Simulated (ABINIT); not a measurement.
# MgO (P6_3/mmc): G0W0 with ABINIT, start to end, part 3 of 3

How does a plane-wave GW calculation on MgO (P6_3/mmc) run from the first input to the gap?

ABINIT 10.8.3; LDA and many-body steps on it, plane waves. Known limits of the many-body steps: not at the basis limit; coarse k mesh.

So far. Step 4 (Empty states on the mesh, 3×3×4 mesh, 175 bands): On this mesh the gap is 3.366 eV. Step 5 (Screening, 3×3×4 mesh, 167 bands, screening to 179.6 eV): Local fields lower ε∞ by 7 %. On a Γ-centred mesh this coarse the value itself is usually too large, while a short band sum pulls it down.

### Step 6. Self-energy, 3×3×4 mesh, 167 bands, screening to 179.6 eV

The self-energy is evaluated for the states that the input lists, and the levels follow from it, in one-shot runs by the linearised quasiparticle equation.

This step: G0W0 on LDA, plane waves, norm-conserving pseudopotentials.

Input file run.abi:

```
acell 3*1.0 Angstrom
rprim 
  3.486377862706 0.000000000024 0.000000000000
  -1.743188931373 3.019291796283 0.000000000000
  0.000000000000 0.000000000000 4.178041220000
ntypat 2
znucl 12 8
natom 4
typat 1 1 2 2
xred 
  0.666666666667 0.333333333333 0.750000000000
  0.333333333333 0.666666666667 0.250000000000
  0.666666666667 0.333333333333 0.250000000000
  0.333333333333 0.666666666667 0.750000000000
pp_dirpath "pseudos"
pseudos "Mg.upf, O.upf"
ecut 38
ngkpt 3 3 4
nshiftk 1
shiftk 0 0 0
kptopt 1
chksymbreak 0
istwfk *1
occopt 1
irdwfk 1
optdriver 4
nband 167
gwcalctyp 0
ecutsigx 38
symsigma 1
nkptgw 9
kptgw 
  0.0000000000 0.0000000000 0.0000000000
  0.3333333333 0.0000000000 0.0000000000
  0.3333333333 0.3333333333 0.0000000000
  0.0000000000 0.0000000000 0.2500000000
  0.3333333333 0.0000000000 0.2500000000
  0.3333333333 0.3333333333 0.2500000000
  0.0000000000 0.0000000000 0.5000000000
  0.3333333333 0.0000000000 0.5000000000
  0.3333333333 0.3333333333 0.5000000000
bdgw 
  11 32
  11 32
  11 32
  11 32
  11 32
  11 32
  11 32
  11 32
  11 32
ecuteps 6.6
irdscr 1
ppmodel 1
indata_prefix "in"
outdata_prefix "out"
tmpdata_prefix "tmp"
```

Launch:

```sh
OMP_NUM_THREADS=1 mpirun -n 4 abinit run.abi > log
```

Numbers of over 12 decimals in the logs are rounded to 6 here.

The program printed:

```text
.Version 10.8.3 of ABINIT. v10.8.2 released Aug 2026.

 Symmetries : space group P6_3/m m c (#194); Bravais hP (primitive hexag.)
[... echo of the input left out ...]
== DATASET  1 ==================================================================
-   mpi_nproc: 4, omp_nthreads: 1 (-1 if OMP is not activated)

--- !DatasetInfo
iteration_state: {dtset: 1, }
dimensions: {natom: 4, nkpt: 9, mband: 167, nsppol: 1, nspinor: 1, nspden: 1, mpw: 3333, }
cutoff_energies: {ecut:  38.0, pawecutdg:  -1.0, }
electrons: {nelect:   3.20000000E+01, charge:   0.00000000E+00, occopt:   1.00000000E+00, tsmear:   1.00000000E-02, }

 SIGMA: Calculation of the GW corrections

 Based on a program developped by R.W. Godby, V. Olevano, G. Onida, and L. Reining.
 Incorporated in ABINIT by V. Olevano, G.-M. Rignanese, and M. Torrent.
.Using double precision arithmetic ; gwpc =  8

[... cell and pseudopotentials left out ...]
--------------------------------------------------------------------------------

 ==== K-mesh for the wavefunctions ====
 Number of points in the irreducible wedge :     9
[... list of points left out ...]
 Together with 24 symmetry operations and time-reversal symmetry
 yields    36 points in the full Brillouin Zone.

 ==== Q-mesh for screening function ====
 Number of points in the irreducible wedge :     9
[... list of points left out ...]
 Together with 24 symmetry operations and time-reversal symmetry
 yields    36 points in the full Brillouin Zone.

 vcoul_init : cutoff-mode = AUXILIARY_FUNCTION
 q-points for optical limit:   1
     1)      0.000010    0.000020    0.000030
 setmesh: FFT mesh size selected  =    36x   36x   48
          total number of points  =        62208

 Number of electrons calculated from density =   32.0000; Expected =   32.0000
 average of density, n =  0.107820
 r_s =    1.3034
 omega_plasma =   31.6742 [eV]

 === KS Band Gaps ===
  >>>> For spin  1
   Minimum direct gap =   3.3664 [eV], located at k-point      :   0.0000  0.0000  0.0000
   Fundamental gap    =   3.3664 [eV], Top of valence bands at :   0.0000  0.0000  0.0000
                                       Bottom of conduction at :   0.0000  0.0000  0.0000
 SIGMA fundamental parameters:
 PLASMON POLE MODEL  1
 number of plane-waves for SigmaX                 3327
 number of plane-waves for SigmaC and W            225
 number of plane-waves for wavefunctions          3327
 number of bands                                   167
 number of independent spin polarizations            1
 number of spinorial components                      1
 number of k-points in IBZ                           9
 number of q-points in IBZ                           9
 number of symmetry operations                      24
 number of k-points in BZ                           36
 number of q-points in BZ                           36
 number of frequencies for dSigma/dE                 9
 frequency step for dSigma/dE [eV]                0.25
 number of omega for Sigma on real axis              0
 max omega for Sigma on real axis  [eV]           0.00
 zcut for avoiding poles [eV]                     0.10

 EPSILON^-1 parameters (SCR file):
 dimension of the eps^-1 matrix on file            225
 dimension of the eps^-1 matrix used               225
 number of plane-waves for wavefunctions          3327
 number of bands                                   167
 number of q-points in IBZ                           9
 number of frequencies                               2
 number of real frequencies                          1
 number of imag frequencies                          1

 matrix elements of self-energy operator (all in [eV])

 Perturbative Calculation

--- !SelfEnergy_ee
iteration_state: {dtset: 1, }
kpoint     : [   0.000,    0.000,    0.000, ]
spin       : 1
KS_gap     :    3.366
QP_gap     :    5.698
Delta_QP_KS:    2.332
data: !SigmaeeData |
     Band     E0 <VxcDFT>   SigX SigC(E0)      Z dSigC/dE  Sig(E)    E-E0       E
       11  -0.742 -16.525 -22.627   4.083   0.796  -0.257 -18.131  -1.607  -2.348
       12   1.184 -18.378 -24.179   4.023   0.796  -0.256 -19.794  -1.416  -0.232
       13   1.184 -18.378 -24.179   4.023   0.796  -0.256 -19.794  -1.416  -0.232
       14   2.123 -18.920 -24.451   3.879   0.799  -0.251 -20.240  -1.320   0.803
       15   2.123 -18.920 -24.451   3.879   0.799  -0.251 -20.240  -1.320   0.803
       16   2.920 -19.927 -25.206   3.810   0.801  -0.249 -21.103  -1.177   1.743
       17   6.286 -11.373  -6.894  -3.133   0.858  -0.165 -10.218   1.155   7.442
       18  12.186 -10.863  -5.032  -3.971   0.864  -0.158  -9.257   1.606  13.793
       19  14.991 -13.547  -7.060  -4.269   0.826  -0.211 -11.715   1.832  16.823
       20  15.233 -10.622  -4.325  -4.204   0.856  -0.168  -8.830   1.792  17.024
[...]
--- !SelfEnergy_ee
iteration_state: {dtset: 1, }
kpoint     : [   0.333,    0.000,    0.000, ]
spin       : 1
KS_gap     :    6.675
QP_gap     :    9.377
Delta_QP_KS:    2.702
data: !SigmaeeData |
     Band     E0 <VxcDFT>   SigX SigC(E0)      Z dSigC/dE  Sig(E)    E-E0       E
[...]
--- !SelfEnergy_ee
iteration_state: {dtset: 1, }
kpoint     : [   0.333,    0.333,    0.000, ]
spin       : 1
KS_gap     :    8.046
QP_gap     :   10.847
Delta_QP_KS:    2.801
data: !SigmaeeData |
     Band     E0 <VxcDFT>   SigX SigC(E0)      Z dSigC/dE  Sig(E)    E-E0       E
[...]
--- !SelfEnergy_ee
iteration_state: {dtset: 1, }
kpoint     : [   0.000,    0.000,    0.250, ]
spin       : 1
KS_gap     :    5.385
QP_gap     :    7.933
Delta_QP_KS:    2.548
data: !SigmaeeData |
     Band     E0 <VxcDFT>   SigX SigC(E0)      Z dSigC/dE  Sig(E)    E-E0       E
[...]
--- !SelfEnergy_ee
iteration_state: {dtset: 1, }
kpoint     : [   0.333,    0.000,    0.250, ]
spin       : 1
KS_gap     :    6.768
QP_gap     :    9.453
Delta_QP_KS:    2.684
data: !SigmaeeData |
     Band     E0 <VxcDFT>   SigX SigC(E0)      Z dSigC/dE  Sig(E)    E-E0       E
[...]
--- !SelfEnergy_ee
iteration_state: {dtset: 1, }
kpoint     : [   0.333,    0.333,    0.250, ]
spin       : 1
KS_gap     :    8.247
QP_gap     :   11.034
Delta_QP_KS:    2.787
data: !SigmaeeData |
     Band     E0 <VxcDFT>   SigX SigC(E0)      Z dSigC/dE  Sig(E)    E-E0       E
[...]
--- !SelfEnergy_ee
iteration_state: {dtset: 1, }
kpoint     : [   0.000,    0.000,    0.500, ]
spin       : 1
KS_gap     :    7.649
QP_gap     :   10.412
Delta_QP_KS:    2.763
data: !SigmaeeData |
     Band     E0 <VxcDFT>   SigX SigC(E0)      Z dSigC/dE  Sig(E)    E-E0       E
[...]
--- !SelfEnergy_ee
iteration_state: {dtset: 1, }
kpoint     : [   0.333,    0.000,    0.500, ]
spin       : 1
KS_gap     :    7.883
QP_gap     :   10.622
Delta_QP_KS:    2.739
data: !SigmaeeData |
     Band     E0 <VxcDFT>   SigX SigC(E0)      Z dSigC/dE  Sig(E)    E-E0       E
[...]
--- !SelfEnergy_ee
iteration_state: {dtset: 1, }
kpoint     : [   0.333,    0.333,    0.500, ]
spin       : 1
KS_gap     :    8.382
QP_gap     :   11.115
Delta_QP_KS:    2.732
data: !SigmaeeData |
     Band     E0 <VxcDFT>   SigX SigC(E0)      Z dSigC/dE  Sig(E)    E-E0       E
[...]
28  24.312 -10.459  -3.323  -4.995   0.822  -0.217  -8.699   1.760  26.072
       29  26.193 -12.061  -4.217  -5.428   0.798  -0.254 -10.135   1.927  28.119
       30  26.193 -12.061  -4.217  -5.428   0.798  -0.254 -10.135   1.927  28.119
       31  28.932 -11.789  -3.987  -5.398   0.831  -0.203  -9.791   1.998  30.929
       32  28.932 -11.789  -3.987  -5.398   0.831  -0.203  -9.791   1.998  30.929

 New Fermi energy :        1.687730E-01 Ha ,    4.592547E+00 eV

 === QP Band Gaps ===
  >>>> For spin  1
   Minimum direct gap =   5.6983 [eV], located at k-point      :   0.0000  0.0000  0.0000
   Fundamental gap    =   5.6983 [eV], Top of valence bands at :   0.0000  0.0000  0.0000
                                       Bottom of conduction at :   0.0000  0.0000  0.0000

== END DATASET(S) ==============================================================
================================================================================

 -outvars: echo values of variables after computation  --------
           etotal      0.0000000000E+00
            nband         167
             nkpt           9
          spgroup         194
 [... the other variables as echoed above ...]

 Calculation completed.
```

Run time: 4.2 min. Hardware: 4 MPI ranks of Arm Neoverse V2, shared host; peak memory 1.4 GiB.

This step gave:

| Quantity | Value |
| --- | --- |
| G0W0 gap on the mesh | 5.699 eV |
| starting gap on the mesh | 3.366 eV |
| k of the valence top | 0, 0, 0 |
| k of the conduction bottom | 0, 0, 0 |
| Z at the valence top | 0.801 |
| Z at the conduction bottom | 0.858 |
| least direct G0W0 gap on the computed points | 5.699 eV |

The gap on the mesh goes from 3.37 eV to 5.70 eV, a correction of +2.33 eV.

Limits: finite bands, cutoff and mesh; coarse k mesh. v1 is the top filled band, c1 the lowest empty one. The levels before and after the correction (eV, zero at the valence-band top of each column):

|  | conduction bottom | valence top |
| --- | --- | --- |
| Kohn-Sham | 3.37 | 0.00 |
| G0W0 | 5.70 | 0.00 |

|  | level | energy (eV) |
| --- | --- | --- |
| Kohn-Sham | Γ v4 | -1.736 |
| Kohn-Sham | Γ v3-v2 | -0.797 |
| Kohn-Sham | Γ v1 | 0.000 |
| Kohn-Sham | Γ c1 | 3.366 |
| Kohn-Sham | Γ c2 | 9.266 |
| Kohn-Sham | Γ c3 | 12.071 |
| Kohn-Sham | Γ c4 | 12.313 |
| G0W0 | Γ v4 | -1.975 |
| G0W0 | Γ v3-v2 | -0.940 |
| G0W0 | Γ v1 | 0.000 |
| G0W0 | Γ c1 | 5.699 |
| G0W0 | Γ c2 | 12.050 |
| G0W0 | Γ c3 | 15.080 |
| G0W0 | Γ c4 | 15.281 |

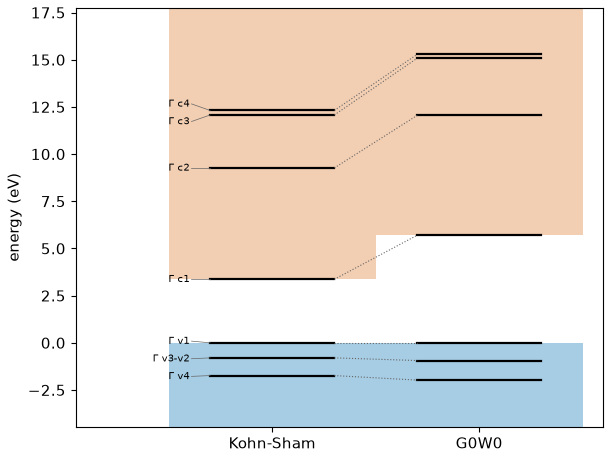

Levels before and after the correction. Shaded: valence and conduction bands.

### Step 7. Where the time went

Times are wall times on 4 MPI ranks of Arm Neoverse V2, shared host, good to a factor of about two.

| step | time | share | memory (GiB) |
| --- | --- | --- | --- |
| ground state | 18 s | 4 % | 0.32 |
| bands along the symmetry lines | 19 s | 5 % | 0.35 |
| empty states on the mesh | 82 s | 20 % | 2.6 |
| screening | 37 s | 9 % | 0.98 |
| self-energy | 4.2 min | 62 % | 1.4 |

### Step 8. Outcome

```yaml
lda_gap: 3.37 eV, direct
g0w0_gap_on_the_mesh: 5.70 eV
gw_settings: 3×3×4 mesh, 167 bands, screening to 179.6 eV, Godby-Needs plasmon pole
known_limits: not at the basis limit; coarse k mesh
```

What this shows: G0W0 moves the gap on the mesh from 3.37 eV to 5.70 eV (+2.33 eV), with Z of 0.80 and 0.86 at the edges. Local fields lower the RPA ε∞ on this mesh from 3.24 to 3.00; a Γ-centred mesh this coarse tends to raise both, most where the direct gap is narrow, while a short band sum lowers them. The dearest step here is «self-energy». Bands and cutoff are finite, so the gap is not at the basis limit. The miss can reach some tenths of an eV and take either sign; the mesh is an error of its own. The 3×3×4 mesh is coarse for this cell, which bears on the long-range parts of exchange and screening.

[Paths, hosts, dates, memory and timing lines, banners, echoed tables and standing remarks are left out of the program output.]

[Logs are printed without paths, hosts, clocks, repeated set-up lines and the standing remarks that a program may print on its own settings, such as how far it seeks lower states.]

[Runs of the session that timed out or met a known fault of the program may be left out.]

[Hosts, paths, dates, database ids (printed as entryN), source tags and the programs' standing remarks are cut or masked in the printed files.]

[G0W0 gaps are taken among the corrected bands and points alone; a level outside them can change the order at an edge.]

[Where the unnamed code stands beside ABINIT at settings called matched, ABINIT's density can come from a denser mesh and the files from another edition; pairs whose starting gaps differed by over 0.03 eV were left out, so agreement reads better than it is.]
